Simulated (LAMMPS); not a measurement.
**Geometry relaxation, with input and output: SiC**

- system: SiC (P6₃mc, 4 atoms in the cell)
- method: classical potential SiC.vashishta (style vashishta) (LAMMPS 22 Jul 2025 update 4)

The structure derives from a Materials Project entry. The geometry comes from this level: r2SCAN.

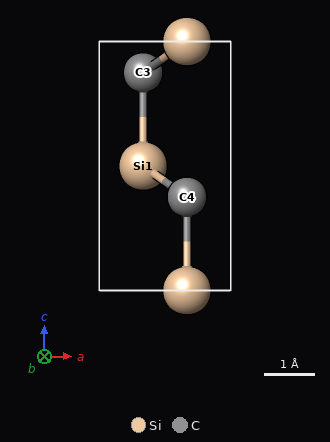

*The starting structure (ball-and-stick view of the cell of the calculation, along the b axis; atoms are numbered from 1 in the order of the input).*

Near neighbours in the crystal (not all of them lie inside the picture): Si has 4 C at 1.88 to 1.90 Å; C has 4 Si at 1.88 to 1.90 Å.

### The input
```
units metal
boundary p p p
atom_style atomic
read_data data.lmp
pair_style vashishta
pair_coeff * * SiC.vashishta Si C
thermo_style custom step pe press pxx pyy pzz pyz pxz pxy vol fmax
thermo_modify format float %.8f
dump 1 all custom 10 dump.lmp id type x y z fx fy fz
dump_modify 1 sort id format float %.8f
thermo 10
fix 1 all box/relax tri 0.0 vmax 0.001
min_style cg
minimize 0.0 1.0e-6 400 4000
minimize 0.0 1.0e-6 400 4000
unfix 1
undump 1
write_dump all custom end.lmp id type x y z modify sort id format float %.8f
run 0
```

### File data.lmp
```
crystal

4 atoms
2 atom types

0.0 3.07535641 xlo xhi
0.0 2.66333678 ylo yhi
0.0 5.04810872 zlo zhi
-1.53767821 0.00000000 -0.00000000 xy xz yz

Masses

1 28.0850
2 12.0110

Atoms

1 1 -0.00000000 1.77555785 2.52199361
2 1 1.53767821 0.88777893 5.04604797
3 2 -0.00000000 1.77555785 4.41915588
4 2 1.53767821 0.88777893 1.89510152
```

Machine: 1 thread of Arm Neoverse V1, 24 GiB of memory available, shared host.

Run as:
```bash
lmp -in in.lmp -log none -nocite
```

### Log
```
using 1 OpenMP thread(s) per MPI task
Reading data file ...
  triclinic box = (0 0 0) to (3.0753564 2.6633368 5.0481087) with tilt (-1.5376782 0 -0)
WARNING: Triclinic box skew is large. LAMMPS will run inefficiently. (src/src/domain.cpp:221)
  1 by 1 by 1 MPI processor grid
  reading atoms ...
  4 atoms
  read_data CPU = 0.001 seconds
Neighbor list info ...
  max neighbors/atom: 2000, page size: 100000
  master list distance cutoff = 9.35
  ghost atom cutoff = 9.35
  binsize = 4.675, bins = 1 1 2
  1 neighbor lists, perpetual/occasional/extra = 1 0 0
  (1) pair vashishta, perpetual
      attributes: full, newton on
      pair build: full/bin/atomonly
      stencil: full/bin/3d
      bin: standard
Setting up cg style minimization ...
  Unit style    : metal
  Current step  : 0
WARNING: Energy due to 6 extra global DOFs will be included in minimizer energies
 (src/src/min.cpp:222)
Per MPI rank memory allocation (min/avg/max) = 4.147 | 4.147 | 4.147 Mbytes
   Step         PotEng         Press           Pxx            Pyy            Pzz            Pyz            Pxz            Pxy           Volume          Fmax
         0  -25.27411093 -36869.92617358 -23859.64316673 -23859.66036280 -62890.47499121 -0.00000000 0.00000000 0.00662459 41.34759376 0.11040130
        10  -25.28437112 -1174.61892976 896.66773467 898.09828839 -5318.62281234 0.00000000 -0.00000000 1194.43483971 40.72013223 0.04819549
        20  -25.28489374 0.54655886 1.50616985 1.51080284 -1.37729612 -0.00000000 0.00000000 -0.48773653 40.68903279 0.00002229
        29  -25.28489374 0.00310752 -0.00862245 -0.00849255 0.02643757 0.00000000 0.00000000 0.00379305 40.68904204 0.00000035
Loop time of 0.00211121 on 1 procs for 29 steps with 4 atoms

95.7% CPU use with 1 MPI tasks x 1 OpenMP threads

Minimization stats:
  Stopping criterion = force tolerance
  Energy initial, next-to-last, final =
     -25.2741109328082  -25.2848937418843  -25.2848937418843
  Force two-norm initial, final = 1.8550615 9.463064e-07
  Force max component initial, final = 1.6230233 6.8039786e-07
  Final line search alpha, max atom move = 1 6.8039786e-07
  Iterations, force evaluations = 29 46

MPI task timing breakdown:
Section |  min time  |  avg time  |  max time  |%varavg| %total
---------------------------------------------------------------
Pair    | 0.0012817  | 0.0012817  | 0.0012817  |   0.0 | 60.71
Neigh   | 0          | 0          | 0          |   0.0 |  0.00
Comm    | 0.00018327 | 0.00018327 | 0.00018327 |   0.0 |  8.68
Output  | 6.8776e-05 | 6.8776e-05 | 6.8776e-05 |   0.0 |  3.26
Modify  | 0          | 0          | 0          |   0.0 |  0.00
Other   |            | 0.0005775  |            |       | 27.35

Nlocal:              4 ave           4 max           4 min
Histogram: 1 0 0 0 0 0 0 0 0 0
Nghost:           1148 ave        1148 max        1148 min
Histogram: 1 0 0 0 0 0 0 0 0 0
Neighs:              0 ave           0 max           0 min
Histogram: 1 0 0 0 0 0 0 0 0 0
FullNghs:         1296 ave        1296 max        1296 min
Histogram: 1 0 0 0 0 0 0 0 0 0

Total # of neighbors = 1296
Ave neighs/atom = 324
Neighbor list builds = 0
Dangerous builds = 0
Setting up cg style minimization ...
  Unit style    : metal
  Current step  : 29
WARNING: Energy due to 6 extra global DOFs will be included in minimizer energies
 (src/src/min.cpp:222)
Per MPI rank memory allocation (min/avg/max) = 5.398 | 5.398 | 5.398 Mbytes
   Step         PotEng         Press           Pxx            Pyy            Pzz            Pyz            Pxz            Pxy           Volume          Fmax
        29  -25.28489374 0.00310752 -0.00862245 -0.00849255 0.02643757 0.00000000 -0.00000000 0.00379305 40.68904204 0.00000035
        30  -25.28489374 -0.00346323 0.00138881 0.00152485 -0.01330336 0.00000000 -0.00000000 0.00199661 40.68904215 0.00000029
Loop time of 0.00016526 on 1 procs for 1 steps with 4 atoms

25.4% CPU use with 1 MPI tasks x 1 OpenMP threads

Minimization stats:
  Stopping criterion = force tolerance
  Energy initial, next-to-last, final =
     -25.2848937418843  -25.2848937418843  -25.2848937418843
  Force two-norm initial, final = 9.3970864e-07 7.3783047e-07
  Force max component initial, final = 6.7141121e-07 3.3785347e-07
  Final line search alpha, max atom move = 1 3.3785347e-07
  Iterations, force evaluations = 1 2

MPI task timing breakdown:
Section |  min time  |  avg time  |  max time  |%varavg| %total
---------------------------------------------------------------
Pair    | 9.3646e-05 | 9.3646e-05 | 9.3646e-05 |   0.0 | 56.67
Neigh   | 0          | 0          | 0          |   0.0 |  0.00
Comm    | 1.2512e-05 | 1.2512e-05 | 1.2512e-05 |   0.0 |  7.57
Output  | 0          | 0          | 0          |   0.0 |  0.00
Modify  | 0          | 0          | 0          |   0.0 |  0.00
Other   |            | 5.91e-05   |            |       | 35.76

Nlocal:              4 ave           4 max           4 min
Histogram: 1 0 0 0 0 0 0 0 0 0
Nghost:           1212 ave        1212 max        1212 min
Histogram: 1 0 0 0 0 0 0 0 0 0
Neighs:              0 ave           0 max           0 min
Histogram: 1 0 0 0 0 0 0 0 0 0
FullNghs:         1296 ave        1296 max        1296 min
Histogram: 1 0 0 0 0 0 0 0 0 0

Total # of neighbors = 1296
Ave neighs/atom = 324
Neighbor list builds = 0
Dangerous builds = 0
WARNING: No fixes with time integration, atoms won't move
Setting up Verlet run ...
  Unit style    : metal
  Current step  : 30
  Time step     : 0.001
Per MPI rank memory allocation (min/avg/max) = 3.022 | 3.022 | 3.022 Mbytes
   Step         PotEng         Press           Pxx            Pyy            Pzz            Pyz            Pxz            Pxy           Volume          Fmax
        30  -25.28489374 -0.00346323 0.00138881 0.00152485 -0.01330336 0.00000000 0.00000000 0.00199661 40.68904215 0.00000029
Loop time of 1.626e-06 on 1 procs for 0 steps with 4 atoms

0.0% CPU use with 1 MPI tasks x 1 OpenMP threads

MPI task timing breakdown:
Section |  min time  |  avg time  |  max time  |%varavg| %total
---------------------------------------------------------------
Pair    | 0          | 0          | 0          |   0.0 |  0.00
Neigh   | 0          | 0          | 0          |   0.0 |  0.00
Comm    | 0          | 0          | 0          |   0.0 |  0.00
Output  | 0          | 0          | 0          |   0.0 |  0.00
Modify  | 0          | 0          | 0          |   0.0 |  0.00
Other   |            | 1.626e-06  |            |       |100.00

Nlocal:              4 ave           4 max           4 min
Histogram: 1 0 0 0 0 0 0 0 0 0
Nghost:           1212 ave        1212 max        1212 min
Histogram: 1 0 0 0 0 0 0 0 0 0
Neighs:              0 ave           0 max           0 min
Histogram: 1 0 0 0 0 0 0 0 0 0
FullNghs:         1296 ave        1296 max        1296 min
Histogram: 1 0 0 0 0 0 0 0 0 0

Total # of neighbors = 1296
Ave neighs/atom = 324
Neighbor list builds = 0
Dangerous builds = 0
```

### Trajectory as extended XYZ (Å, eV, eV/Å), 5 frames, from step=0 to step=30
```
4
Lattice="3.0754 0.0000 0.0000 -1.5377 2.6633 0.0000 0.0000 0.0000 5.0481" Properties=species:S:1:pos:R:3:forces:R:3 step=0 energy=-25.27411 pressure_GPa=-3.69
Si    0.0000    1.7756    2.5220    0.0000   0.0000   0.1104
Si    1.5377    0.8878    5.0460    0.0000   0.0000   0.1104
C     0.0000    1.7756    4.4192    0.0000   0.0000  -0.1104
C     1.5377    0.8878    1.8951    0.0000   0.0000  -0.1104
4
Lattice="3.0673 0.0000 0.0000 -1.5357 2.6564 0.0000 0.0000 0.0000 4.9976" Properties=species:S:1:pos:R:3:forces:R:3 step=10 energy=-25.28437 pressure_GPa=-0.12
Si    0.0028    1.7744    2.5222    0.0040   0.0000  -0.0482
Si    1.5369    0.8889    5.0211   -0.0040   0.0000  -0.0482
C     0.0028    1.7744    4.4000    0.0046   0.0000   0.0482
C     1.5369    0.8889    1.9012   -0.0046   0.0000   0.0482
4
Lattice="3.0711 0.0000 0.0000 -1.5356 2.6597 0.0000 0.0000 0.0000 4.9814" Properties=species:S:1:pos:R:3:forces:R:3 step=20 energy=-25.28489 pressure_GPa=0.00
Si    0.0021    1.7749    2.5195    0.0000   0.0000   0.0000
Si    1.5377    0.8884    5.0102    0.0000   0.0000   0.0000
C     0.0021    1.7749    4.3967    0.0000   0.0000   0.0000
C     1.5377    0.8884    1.9059    0.0000   0.0000   0.0000
4
Lattice="3.0711 0.0000 0.0000 -1.5356 2.6597 0.0000 0.0000 0.0000 4.9814" Properties=species:S:1:pos:R:3:forces:R:3 step=29 energy=-25.28489 pressure_GPa=0.00
Si    0.0021    1.7749    2.5195    0.0000   0.0000   0.0000
Si    1.5377    0.8884    5.0102    0.0000   0.0000   0.0000
C     0.0021    1.7749    4.3967    0.0000   0.0000   0.0000
C     1.5377    0.8884    1.9059    0.0000   0.0000   0.0000
4
Lattice="3.0711 0.0000 0.0000 -1.5356 2.6597 0.0000 0.0000 0.0000 4.9814" Properties=species:S:1:pos:R:3:forces:R:3 step=30 energy=-25.28489 pressure_GPa=-0.00
Si    0.0021    1.7749    2.5195    0.0000   0.0000   0.0000
Si    1.5377    0.8884    5.0102    0.0000   0.0000   0.0000
C     0.0021    1.7749    4.3967    0.0000   0.0000   0.0000
C     1.5377    0.8884    1.9059    0.0000   0.0000   0.0000
```

### Results in brief

- outcome: converged
- space group (tolerance 0.01 Å): P6₃mc (186)
- potential energy: −25.2849 eV
- pressure: 0.00 GPa
- final volume: 40.69 Å³
- final cell: a = 3.071 Å, b = 3.071 Å, c = 4.981 Å, α = 90.00°, β = 90.00°, γ = 120.00°
- peak memory: 0.03 GiB

The LAMMPS run behind this (4 atoms in its input) needed 0.12 s on one thread of Arm Neoverse V1. The machine was shared, so the time is rough.
